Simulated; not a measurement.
# GaGeHO (triplet): geometry optimisation

Aim: relax a generated start of GaGeHO (triplet) and see which bonds hold.

Method: UKS PBE0/def2-TZVP; program: unnamed code, Gaussian basis.

### Step 1. The starting structure

4 atoms, charge 0, spin multiplicity 3.

Atoms are counted from 1 here; the program's logs count them from 0.

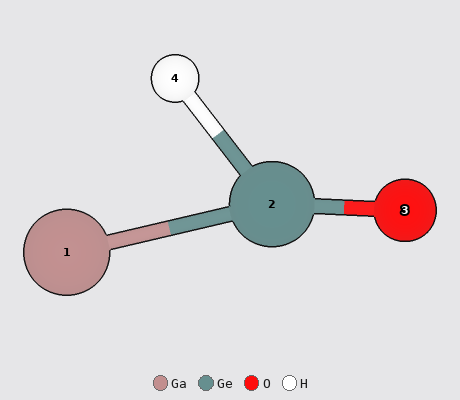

As it starts; gallium pink, germanium teal, oxygen red, hydrogen white; atoms are numbered from 1 in the order of the file.

As a file:

```xyz
4
charge 0, multiplicity 3
Ga   -1.6104    0.0248   -0.0006
Ge    0.9804    0.0391    0.0005
O     2.5556   -0.4000   -0.0003
H     0.1693    1.8131    0.0062
```

The start was built by rule and, where that kept it together, relaxed with GFN2-xTB. Sticks and bond lists go by distance. No spin-orbit coupling is included. 

### Step 2. The run

in.yaml reads:

```yaml
crystal:
  periodic: [false, false, false]
  atoms:
    - {symbol: Ga, position_ang: [-1.610358, 0.024847, -0.000592]}
    - {symbol: Ge, position_ang: [0.980448, 0.039100, 0.000544]}
    - {symbol: O, position_ang: [2.555632, -0.400021, -0.000284]}
    - {symbol: H, position_ang: [0.169288, 1.813069, 0.006221]}
basis:
  gaussian: {orbitals: def2-TZVP}
magnetization: {spin_polarized: true, initial_magnetization: 2}
hamiltonian: {xc: pbe0}
relax: {f_tol: 0.004, max_steps: 80}
```

Started as:

```bash
$ dft run in.yaml --threads 1 --pin off --events-out ev --progress --plain --max-ram 2176MiB
```

What it wrote:

```text
Functional definition: PBE0
  name "PBE0"
  cite "Adamo & Barone, J. Chem. Phys. 110, 6158 (1999) doi:10.1063/1.478522"
  cite "Perdew, Burke & Ernzerhof, Phys. Rev. Lett. 77, 3865 (1996) doi:10.1103/PhysRevLett.77.3865"
  parent pbe
  parameter a = 0.25
  parameter kappa = 0.804
  parameter beta = 0.06672455060314922
  exchange = (1 - a)*pbe_x(kappa = kappa, mu = beta*pi^2/3) + a*exact_x
  correlation = pbe_c(beta = beta)
945 factors; integrals over basis functions are off by at most 2.7e-4 eV
mean field evaluation 1: about -110931.0409 eV, gradient 5.0e1 eV
mean field evaluation 2: about -110671.4990 eV, gradient 1.5e2 eV
mean field evaluation 4: about -110939.2007 eV, gradient 2.2e1 eV
mean field evaluation 8: about -110941.3654 eV, gradient 5.6e-1 eV
mean field evaluation 16: about -110941.4108 eV, gradient 7.1e-3 eV
mean field -110941.41075299 eV, -4077.0216463835 hartree, gradient 8.6e-5 eV, S^2 2.021912; 0 other end points of the search recorded, 0 dependent functions left out
the calculation of the forces begins
reference -110941.41077853 eV, -4077.0216473220 hartree; 37, 35 occupied and 96, 98 virtual orbitals, 945 factors
relax step   1: F+E_penalty+E_count = -110941.41075299 eV  Δ(F+E_penalty+E_count) = +0.000e0 eV  max|allowed force component| = 1.641e0 eV/Å  Δτ_max = 0.0000 Å  (43 SCF iters, accepted)
these checks for a lower state are left out or cut short: starts, cluster_reference, orbital_swaps, neighbouring_geometries, increment
945 factors; integrals over basis functions are off by at most 2.3e-4 eV
mean field evaluation 32: about -110941.8320 eV, gradient 1.3e-2 eV
mean field -110941.83198183 eV, -4077.0371262578 hartree, gradient 6.6e-5 eV, S^2 2.014762; 0 other end points of the search recorded, 0 dependent functions left out
the calculation of the forces begins
reference -110941.83200717 eV, -4077.0371271889 hartree; 37, 35 occupied and 96, 98 virtual orbitals, 945 factors
relax step   2: F+E_penalty+E_count = -110941.83198183 eV  Δ(F+E_penalty+E_count) = -4.212e-1 eV  max|allowed force component| = 8.324e-1 eV/Å  Δτ_max = 0.1948 Å  (45 SCF iters, accepted)
these checks for a lower state are left out or cut short: starts, cluster_reference, orbital_swaps, neighbouring_geometries, increment
945 factors; integrals over basis functions are off by at most 2.3e-4 eV
mean field -110941.84508097 eV, -4077.0376076422 hartree, gradient 1.5e-5 eV, S^2 2.015146; 0 other end points of the search recorded, 0 dependent functions left out
the calculation of the forces begins
reference -110941.84510626 eV, -4077.0376085717 hartree; 37, 35 occupied and 96, 98 virtual orbitals, 945 factors
relax step   3: F+E_penalty+E_count = -110941.84508097 eV  Δ(F+E_penalty+E_count) = -1.310e-2 eV  max|allowed force component| = 7.286e-1 eV/Å  Δτ_max = 0.0127 Å  (49 SCF iters, accepted)
these checks for a lower state are left out or cut short: starts, cluster_reference, orbital_swaps, neighbouring_geometries, increment
945 factors; integrals over basis functions are off by at most 2.9e-4 eV
mean field -110941.93385785 eV, -4077.0408701322 hartree, gradient 3.6e-5 eV, S^2 2.016417; 0 other end points of the search recorded, 0 dependent functions left out
the calculation of the forces begins
reference -110941.93388356 eV, -4077.0408710770 hartree; 37, 35 occupied and 96, 98 virtual orbitals, 945 factors
relax step   4: F+E_penalty+E_count = -110941.93385785 eV  Δ(F+E_penalty+E_count) = -8.878e-2 eV  max|allowed force component| = 2.626e-1 eV/Å  Δτ_max = 0.1845 Å  (46 SCF iters, accepted)
these checks for a lower state are left out or cut short: starts, cluster_reference, orbital_swaps, neighbouring_geometries, increment
945 factors; integrals over basis functions are off by at most 3.0e-4 eV
mean field -110941.99471451 eV, -4077.0431065735 hartree, gradient 4.4e-5 eV, S^2 2.016873; 0 other end points of the search recorded, 0 dependent functions left out
the calculation of the forces begins
reference -110941.99474091 eV, -4077.0431075434 hartree; 37, 35 occupied and 96, 98 virtual orbitals, 945 factors
relax step   5: F+E_penalty+E_count = -110941.99471451 eV  Δ(F+E_penalty+E_count) = -6.086e-2 eV  max|allowed force component| = 2.225e-1 eV/Å  Δτ_max = 0.1951 Å  (46 SCF iters, accepted)
these checks for a lower state are left out or cut short: starts, cluster_reference, orbital_swaps, neighbouring_geometries, increment
945 factors; integrals over basis functions are off by at most 3.8e-4 eV
mean field evaluation 64: about -110942.0247 eV, gradient 2.9e-2 eV
mean field -110942.02472715 eV, -4077.0442095176 hartree, gradient 2.6e-5 eV, S^2 2.017497; 0 other end points of the search recorded, 0 dependent functions left out
the calculation of the forces begins
reference -110942.02475368 eV, -4077.0442104925 hartree; 37, 35 occupied and 96, 98 virtual orbitals, 945 factors
relax step   6: F+E_penalty+E_count = -110942.02472715 eV  Δ(F+E_penalty+E_count) = -3.001e-2 eV  max|allowed force component| = 6.716e-1 eV/Å  Δτ_max = 0.1982 Å  (50 SCF iters, accepted)
these checks for a lower state are left out or cut short: starts, cluster_reference, orbital_swaps, neighbouring_geometries, increment
945 factors; integrals over basis functions are off by at most 3.7e-4 eV
mean field -110942.03426655 eV, -4077.0445600841 hartree, gradient 2.7e-5 eV, S^2 2.017457; 0 other end points of the search recorded, 0 dependent functions left out
the calculation of the forces begins
reference -110942.03429294 eV, -4077.0445610538 hartree; 37, 35 occupied and 96, 98 virtual orbitals, 945 factors
relax step   7: F+E_penalty+E_count = -110942.03426655 eV  Δ(F+E_penalty+E_count) = -9.539e-3 eV  max|allowed force component| = 2.861e-1 eV/Å  Δτ_max = 0.0983 Å  (47 SCF iters, accepted)
these checks for a lower state are left out or cut short: starts, cluster_reference, orbital_swaps, neighbouring_geometries, increment
945 factors; integrals over basis functions are off by at most 3.7e-4 eV
mean field -110942.04046941 eV, -4077.0447880349 hartree, gradient 2.0e-5 eV, S^2 2.016505; 0 other end points of the search recorded, 0 dependent functions left out
the calculation of the forces begins
reference -110942.04049583 eV, -4077.0447890058 hartree; 37, 35 occupied and 96, 98 virtual orbitals, 945 factors
relax step   8: F+E_penalty+E_count = -110942.04046941 eV  Δ(F+E_penalty+E_count) = -6.203e-3 eV  max|allowed force component| = 5.091e-2 eV/Å  Δτ_max = 0.0399 Å  (49 SCF iters, accepted)
these checks for a lower state are left out or cut short: starts, cluster_reference, orbital_swaps, neighbouring_geometries, increment
945 factors; integrals over basis functions are off by at most 3.6e-4 eV
mean field -110942.04079835 eV, -4077.0448001231 hartree, gradient 4.5e-5 eV, S^2 2.016110; 0 other end points of the search recorded, 0 dependent functions left out
the calculation of the forces begins
reference -110942.04082478 eV, -4077.0448010945 hartree; 37, 35 occupied and 96, 98 virtual orbitals, 945 factors
relax step   9: F+E_penalty+E_count = -110942.04079835 eV  Δ(F+E_penalty+E_count) = -3.289e-4 eV  max|allowed force component| = 1.099e-2 eV/Å  Δτ_max = 0.0223 Å  (43 SCF iters, accepted)
these checks for a lower state are left out or cut short: starts, cluster_reference, orbital_swaps, neighbouring_geometries, increment
945 factors; integrals over basis functions are off by at most 3.7e-4 eV
mean field evaluation 96: about -110942.0408 eV, gradient 3.2e-4 eV
mean field -110942.04084424 eV, -4077.0448018095 hartree, gradient 1.5e-5 eV, S^2 2.016197; 0 other end points of the search recorded, 0 dependent functions left out
the calculation of the forces begins
reference -110942.04087066 eV, -4077.0448027807 hartree; 37, 35 occupied and 96, 98 virtual orbitals, 945 factors
relax step  10: F+E_penalty+E_count = -110942.04084424 eV  Δ(F+E_penalty+E_count) = -4.589e-5 eV  max|allowed force component| = 5.689e-4 eV/Å  Δτ_max = 0.0057 Å  (42 SCF iters, accepted)
945 factors; integrals over basis functions are off by at most 3.7e-4 eV
mean field evaluation 128: about -110942.0408 eV, gradient 2.0e-5 eV
mean field -110942.04084424 eV, -4077.0448018095 hartree, gradient 1.5e-5 eV, S^2 2.016197; 4 other end points of the search recorded, 0 dependent functions left out
the calculation of the forces begins
reference -110942.04087066 eV, -4077.0448027807 hartree; 37, 35 occupied and 96, 98 virtual orbitals, 945 factors
Total energy: -110942.04087066 eV, -4077.0448027807 hartree
Atom 0 at    -1.579493    -0.478505    -0.002286 Å, force     0.000057    -0.000432    -0.000001 eV/Å
Atom 1 at     0.758056     0.438733     0.001806 Å, force    -0.000276     0.000546     0.000002 eV/Å
Atom 2 at     2.144273    -0.477053    -0.000718 Å, force    -0.000351     0.000107     0.000000 eV/Å
Atom 3 at     0.772174     1.993820     0.007087 Å, force     0.000569    -0.000221    -0.000001 eV/Å
Dipole moment:    -0.884513     0.256503     0.000499 e Å
```

Wall time 4.1 min (1 thread of Intel Xeon Platinum 8488C, shared host); peak memory 0.42 GiB.

Relaxation path:

| step | energy from step 1 (eV) | largest force component (eV/Å) |
| --- | --- | --- |
| 1 | 0.0000 | 1.6411 |
| 2 | -0.4212 | 0.8324 |
| 3 | -0.4343 | 0.7286 |
| 4 | -0.5231 | 0.2626 |
| 5 | -0.5840 | 0.2225 |
| 6 | -0.6140 | 0.6716 |
| 7 | -0.6235 | 0.2861 |
| 8 | -0.6297 | 0.0509 |
| 9 | -0.6300 | 0.0110 |
| 10 | -0.6301 | 0.0006 |

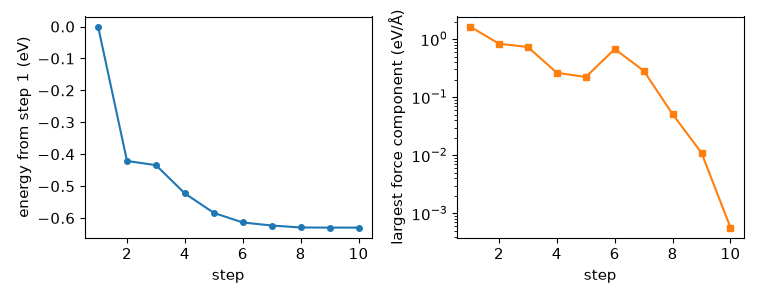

Energy and force, step by step.

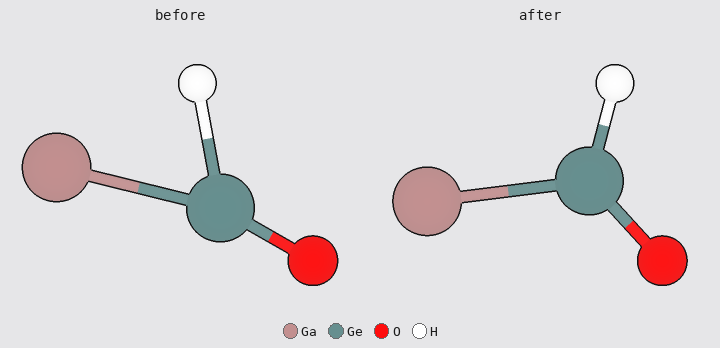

Before and after, at one scale.

Distances of close pairs at the start and the end, largest changes first:

| bond | before (Å) | after (Å) | change (Å) |
| --- | --- | --- | --- |
| Ge2–H4 | 1.951 | 1.555 | -0.395 |
| Ga1–Ge2 | 2.591 | 2.511 | -0.080 |
| Ge2–O3 | 1.635 | 1.661 | +0.026 |

Mulliken charges at the end point, from the report:

| atom | value (e) |
| --- | --- |
| Ga1 | 0.21 |
| Ge2 | 0.21 |
| O3 | -0.46 |
| H4 | 0.05 |

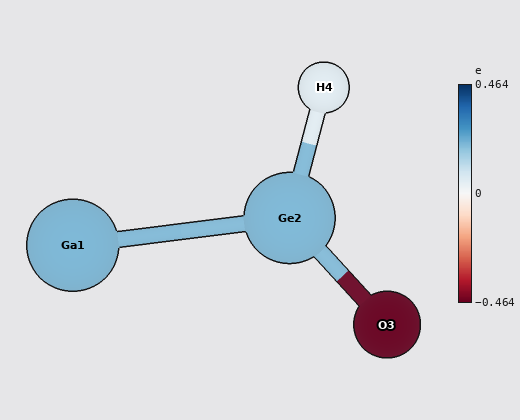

Mulliken charges at the end point, from the report, as colours on the atoms.

At the end: Bond lengths: Ga1–Ge2 2.511 Å, Ge2–O3 1.661 Å, Ge2–H4 1.555 Å. Angles: Ga1–Ge2–O3 125.1°, Ga1–Ge2–H4 111.9°, O3–Ge2–H4 122.9°.

### Step 3. Outcome

| quantity | value |
| --- | --- |
| steps | 10 |
| energy gained | 0.630 eV |
| shift from the start (rms) | 0.508 Å |
| total energy | -110942.0409 eV |
| dipole moment | 4.42 D |
| ⟨S²⟩ | 2.016 |

The bonds of the start are those of the end. Ge2–H4 went from 1.951 to 1.555 Å. No vibrations were run, so this is a stationary point, not a proven minimum, and this spin need not be the ground state's.
